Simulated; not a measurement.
# TiClO: spin-wave dispersion

TiClO in the orthorhombic space group Pmmn, a = 3.380 Å, b = 3.790 Å and c = 8.030 Å. Magnons computed with PBEsol with a Hubbard term (U − J = 3.0 eV on Ti, a chosen value on which the result depends), from exchange couplings between the atomic moments.

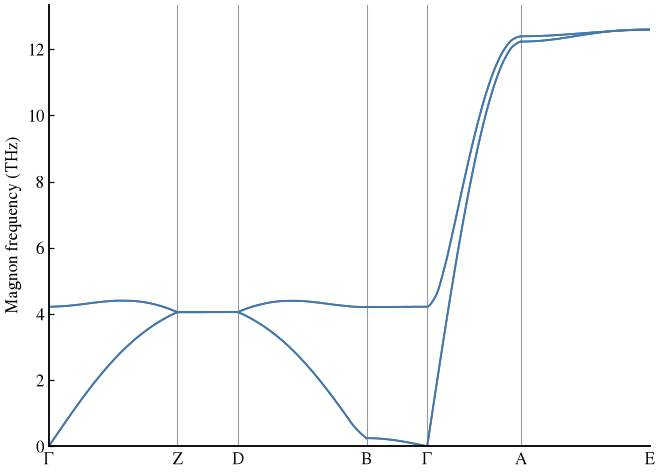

The order computed is antiferromagnetic, with moments of 0.65 μB on Ti. It is the lowest of the few orders that were tried for this material, which needn't be the order found in nature. Four branches, one for each magnetic atom of the cell and coinciding in pairs, reach up to 12.59 THz, at E. From Γ towards Z the energy starts out roughly in proportion to the wavevector, as it should in an antiferromagnet. The path runs in the Brillouin zone of the magnetic cell, which is smaller than that of the crystal. The calculation knows no magnetic anisotropy, which would open a small gap at Γ.

Measured cost: 18 min on 8 threads of Intel Xeon at 2.70GHz, shared host (SCF, exchange couplings and bands, from a saved state, PBEsol+U, spin-polarised, TiClO, 12 atoms, k-mesh 4×6×4, cutoff 420 eV). The earlier runs whose files it reads are not counted.
